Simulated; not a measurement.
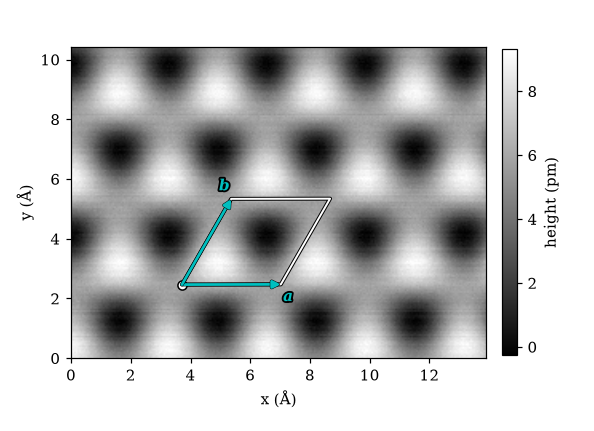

Constant-current image at a set point of 5.5 × 10⁻⁸ e/Å³ of monolayer TaS2, sample bias +0.50 V. The white outline is the surface cell of the coordinates below, with its origin (dot) on a lattice point and its vectors a and b marked. Noise was added to mimic a scan.

The STM signal is simulated in the Tersoff–Hamann approximation. Bias windows are sharp sums over the levels of the k mesh.

Method: DFT PBE+D3(BJ), scalar-relativistic, plane waves, PAW. Cutoff 420 eV, 36 × 36 k-points, Gaussian smearing 0.05 eV, dipole correction. No spin polarisation; a magnetic state wasn't tried and may lie lower. Spin–orbit coupling is left out; with Ta it can shift levels and gaps. The run warns that the functional's potential is rough in the thin density of the vacuum, where the tip is; weak contrasts and barriers may feel it.

```
CELL_PARAMETERS angstrom
3.31061 0.00615 0.00000
1.64986 2.87021 0.00000
0.00000 0.00000 23.13582
ATOMIC_POSITIONS crystal
S 0.24088 0.24088 0.43223
Ta 0.57423 0.57423 0.50000
S 0.24088 0.24088 0.56777
```

Question: What lies under the maxima and minima of this image?

Answer: The brightest spots lie over the top S atoms; the darkest points are over the sites above the Ta atoms 1.6 Å below the top plane. The corrugation is 9 pm at a mean tip height of 5.0 Å. So weak a contrast (9 pm) depends on the k-mesh and on the tip.

Cost: 3 timed runs behind this (inputs of 3 atoms) took 27 s to 4.7 min of wall time each, on one thread of Arm Neoverse N1. For example: PBE+D3(BJ) relaxation, 27 s. Launch command: `dft run input.yaml --threads 1 --pin off --max-ram 2211MiB --backend cpu --events-out ev --progress --plain --runs-dir out`. The hosts were shared, so the times are rough. The program was a development build.
